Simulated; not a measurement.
# Formation energy and levels of the vacancy V_O (site 1) in HfO2 (P2_1/c), part 2 of 2

Charge states of V_O (site 1) in HfO2 (P2_1/c), set against the band edges. Model: a cell of 24 host atoms with 1 O taken out.

Place-levels on r2SCAN runs: charge-transition levels and formation energies with image-charge correction and potential alignment at the atomic sites; PAW set soft_1.

So far: The structure; What was run first; Placing the levels, r2SCAN.

## Step 3: Placing the levels, r2SCAN (continued)

Levels between the charges placed, in eV above the valence top:

|  | gap (eV) | (+2/+1) | (+1/0) | (0/−1) |
| --- | --- | --- | --- | --- |
| r2SCAN | 4.66 | 2.71 | 3.46 | 4.64 |

Corrections by state:

| charge | moment (μB) | image terms and alignment (eV) | band filling (eV) | ε used | over the lowest of its charge, as the program ranks them, band filling apart (eV) |
| --- | --- | --- | --- | --- | --- |
| +2 | 0.0 | -0.214 | - | principal values (14.94, 18.84, 20.97) | 0.000 |
| +1 | 1.0 | -0.216 | - | principal values (14.94, 18.84, 20.97) | 0.000 |
| 0 | 0.0 | 0.000 | - | - | 0.000 |
| −1 | 1.0 | 0.399 | - | principal values (14.94, 18.84, 20.97) | 0.000 |

The charged structures listed were also run neutral, and place-levels reads from each pair, by the potential or the spins, how wide the charge is by which they differ; that can be the carrier of either run.

| charge | rms radius (Å) | spread where it is widest against the cell (Å) | wide from (Å) | reading |
| --- | --- | --- | --- | --- |
| +2 | 1.7 | 1.18 | 1.09 | wide |
| +1 | 1.3 | 0.99 | 1.09 | narrow |
| −1 | 2.3 | 1.76 | 1.09 | wide |

The neutral runs of these pairs need not share the spin of the lowest neutral state, and very wide values only mean spread over the cell.

From the program's caveats on the states, each cut to its opening words:

- charge +2: it parts from the run at its places by a charge that spreads by about 1.2 Å along one vector (1.1 Å or more is wide), by its potential at epsilon [[5.04, 0, [...]
- charge +2: its alignment with the host at atomic sites is doubtful: the mean over the far sites moves by +0.0739 eV from their farther parts to their nearer, more than [...]
- charge +2: the far atoms show a dipole or second moment of the defect's charge, for which the correction takes or leaves out 0.523 eV: further moments aren't read, and [...]
- charge +2: its displacements don't fall off away from the defect: farther atoms stand 0.062 Å off the host's places
- charge +1 (1 μB): the far atoms show a dipole or second moment of the defect's charge, for which the correction takes or leaves out 0.21 eV: further moments aren't read, and the [...]
- charge +1 (1 μB): its displacements don't fall off away from the defect: farther atoms stand 0.041 Å off the host's places
- charge +1 (1 μB), −1 (1 μB): flagged: stability check not made
- charge 0: the far atoms show a dipole or second moment of the defect's charge, for which the correction takes or leaves out 0.111 eV: further moments aren't read, and [...]
- charge 0: its displacements don't fall off away from the defect: farther atoms stand 0.026 Å off the host's places
- charge −1 (1 μB): it parts from the run at its places by a charge that spreads by about 1.8 Å along one vector (1.1 Å or more is wide), by its potential at epsilon [[5.04, 0, [...]
- charge −1 (1 μB): the host's ions (past the first shell or, of a walk that freed a part, those that it held) aren't shown at rest: they stand up to 0.143 Å off their sites, 0.24 [...]
- charge −1 (1 μB): the far atoms show a dipole or second moment of the defect's charge, for which the correction takes or leaves out 0.058 eV: further moments aren't read, and [...]
- charge −1 (1 μB): its displacements don't fall off away from the defect: farther atoms stand 0.042 Å off the host's places

The host's formation energy from the elements is -3.791 eV per atom; it sets how far the chemical potentials can move.

Limit set by the element alone; other compounds of these elements are not counted. Chemical potentials from the elements' reference states: Hf 0.00 eV, O -5.69 eV. Formation energies (Hf-rich), with the Fermi level at the valence top and at the conduction bottom (gap 4.66 eV):

| charge | at valence top (eV) | at conduction bottom (eV) | correction included (eV) |
| --- | --- | --- | --- |
| +2 | -5.01 | 4.31 | -0.21 |
| +1 | -2.30 | 2.36 | -0.22 |
| 0 | 1.16 | 1.16 | 0.00 |
| −1 | 5.80 | 1.13 | 0.40 |

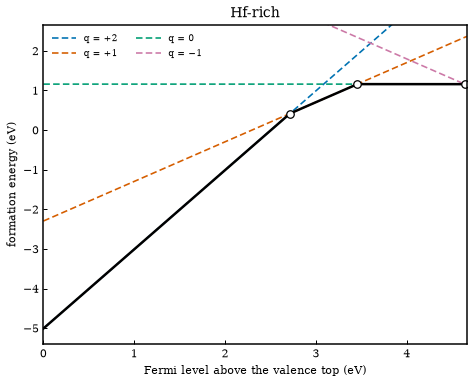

Formation energy against Fermi level; the thick line follows the lowest charge state and circles mark the transition levels.

Limit set by the element alone; other compounds of these elements are not counted. Chemical potentials from the elements' reference states: O 0.00 eV, Hf -11.37 eV. Formation energies (O-rich), with the Fermi level at the valence top and at the conduction bottom (gap 4.66 eV):

| charge | at valence top (eV) | at conduction bottom (eV) | correction included (eV) |
| --- | --- | --- | --- |
| +2 | 0.68 | 10.00 | -0.21 |
| +1 | 3.39 | 8.05 | -0.22 |
| 0 | 6.85 | 6.85 | 0.00 |
| −1 | 11.48 | 6.82 | 0.40 |

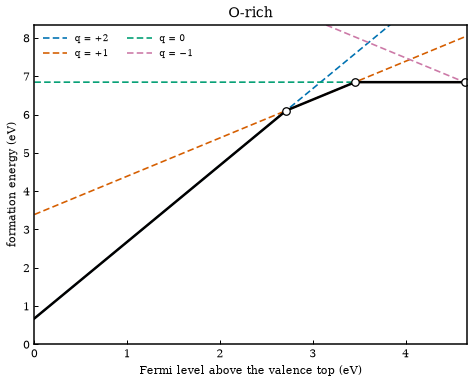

Formation energy against Fermi level; the thick line follows the lowest charge state and circles mark the transition levels.

## Step 4: The same at the relaxations' own k-points

The relaxations' own energies give the levels at their sampling, for comparison.

Contents of levels.relax_mesh.yaml:

```yaml
host:
  run: host.relax.run
  levels_from: { run: edges.relax.run }
states: [qm1_M1.relax.run, q0.relax.run, qp1_M1.relax.run, qp2.relax.run]
chemical_potentials:
  O:
    energy: -565.989614
    dataset: <sha256 of the dataset>
```

The run is started by

```
$ dft place-levels levels.relax_mesh.yaml -- --threads 4 --pin off --max-ram 7536MiB
```

What it wrote:

```text
(+2/+1) 2.640 eV above the valence edge, 2.020 eV under the conduction edge
(+1/0) 3.347 eV above the valence edge, 1.314 eV under the conduction edge
(0/-1) 4.584 eV above the valence edge, 0.077 eV under the conduction edge
formation energy of charge +2: +0.639 eV with the Fermi level at the valence edge
formation energy of charge +1: +3.279 eV with the Fermi level at the valence edge
formation energy of charge 0: +6.626 eV with the Fermi level at the valence edge
formation energy of charge -1: +11.210 eV with the Fermi level at the valence edge
  edges by r2scan of host.levels_from (edges.relax.run), its mesh sampled to repeats of 30.69 Å (the valence edge +0.083 eV and the conduction edge -0.535 eV from those of the host's own run), gap 4.661 eV; the host is sampled to repeats of 7.28 Å
[... the lines on each state left out ...]
```

Run time: 0.13 s. Hardware: 4 threads of Arm Neoverse V2, shared host.

Levels between neighbouring charges, in eV above the valence top:

|  | gap (eV) | (+2/+1) | (+1/0) | (0/−1) |
| --- | --- | --- | --- | --- |
| one point at (¼, ¼, ¼) | 4.66 | 2.64 | 3.35 | 4.58 |
| a 2×2×2 shifted mesh | 4.66 | 2.71 | 3.46 | 4.64 |

Going from one point at (¼, ¼, ¼) to a 2×2×2 shifted mesh moves the levels that carry no band-filling term by up to 0.11 eV and formation energies against the elements by up to 0.27 eV.

## Step 5: What came out

* gap of the host: 4.66 eV (r2SCAN)
* level (plus 2/plus 1): 2.71 eV above the valence top
* level (plus 1/0): 3.46 eV above the valence top
* level (0/minus 1): 4.64 eV above the valence top
* lowest of the charges placed, just above the valence top (0.02 eV): +2
* lowest of the charges placed, just below the conduction bottom (0.02 eV): −1
* lowest formation energy at mid-gap of the charges run, Hf-rich: -0.35 eV
* lowest formation energy at mid-gap of the charges run, O-rich: 5.34 eV

In words: Of the charges placed (−1, 0, +1 and +2), the lowest changes at 2.71 eV (+2/+1), 3.46 eV (+1/0) and 4.64 eV (0/−1) above the valence top, in a gap of 4.66 eV. (0/−1) lies nearer to a band edge than the share of the finite-size correction in it (0.40 eV), and that correction holds for a localised charge alone. (0/−1) lies 0.02 eV from a band edge, less than the doubt on such levels. Charges above +2 and below −1 were not placed, so these runs say nothing of levels that involve them. States placed: +2 at 0 μB; +1 at 1 μB; 0 at 0 μB; −1 at 1 μB. Other spin states or structures, where not listed, weren't placed. Going from one point at (¼, ¼, ¼) to a 2×2×2 shifted mesh moves the levels that carry no band-filling term by up to 0.11 eV and formation energies against the elements by up to 0.27 eV. The program doubts the alignment of potentials for at least one state, a sign that the cell is small. Keep in mind: the images are only 6.7 Å apart; r2SCAN makes the gap too small and tends to spread out bound carriers; where a gas molecule sets a chemical potential or the host's formation energy, its binding is uncorrected; spin–orbit coupling, which can matter with heavy atoms, is left out; force components of up to 0.33 eV/Å remain in a run at the final settings.

[Logs are printed without paths, hosts, clocks, repeated set-up lines and the standing remarks that a program may print on its own settings, such as how far it seeks lower states.]

[Hosts, paths, dates, database ids (printed as entryN), source tags and the programs' standing remarks are cut or masked in the printed files.]

[Where a table of states has a column of steps, it counts the stored structures, which are thinned; the runs took as many ionic steps or more.]

[A defect's name tells the site on which it was built; relaxed atoms can leave that site.]

[For some hosts the program warned that the k-mesh of the response run may be too coarse for force constants and the static dielectric constant; such warnings are not shown here.]
